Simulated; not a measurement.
# The crystal structure of Li₂ZrO₃

Li₂ZrO₃, monoclinic, space group C2/c (No. 15); a = 5.369 Å, b = 9.034 Å, c = 5.395 Å and β = 112.0°. The picture shows the structure after relaxing cell and atoms with r²SCAN.

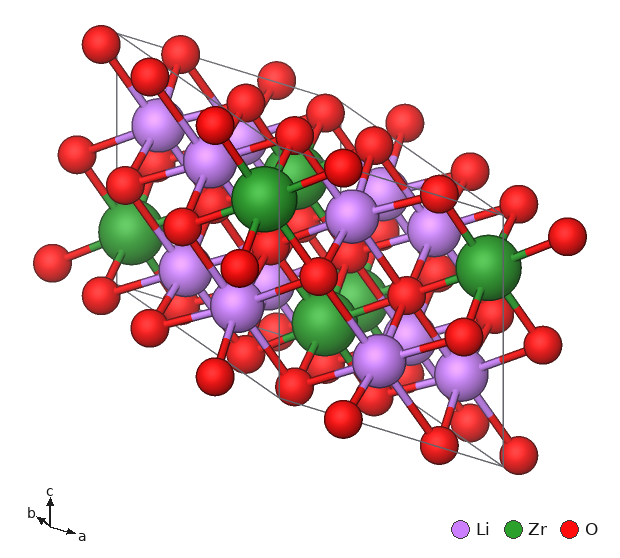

The frame is the conventional cell. Atoms beyond the cell are drawn where they complete the neighbours of those inside.

Each Li has six O neighbours, 2.05–2.37 Å away, at the corners of an octahedron. Around each Zr lie six O, at the corners of an octahedron, 2.08–2.12 Å away. The LiO₆ octahedra share edges and corners with one another. The ZrO₆ octahedra share edges and corners with one another. Each O is bound to four Li and two Zr. The bonds link all atoms into one three-dimensional net.

With 4 formula units in a cell of 242.6 Å³ the density is 4.19 g/cm³. The run says nothing on whether this crystal structure is the stable one.

Measured cost: 63 s on 4 threads of Arm Neoverse V1, shared host (cell relaxation, r2SCAN, Li2ZrO3, 12 atoms, k-mesh 6×6×6, cutoff 500 eV).
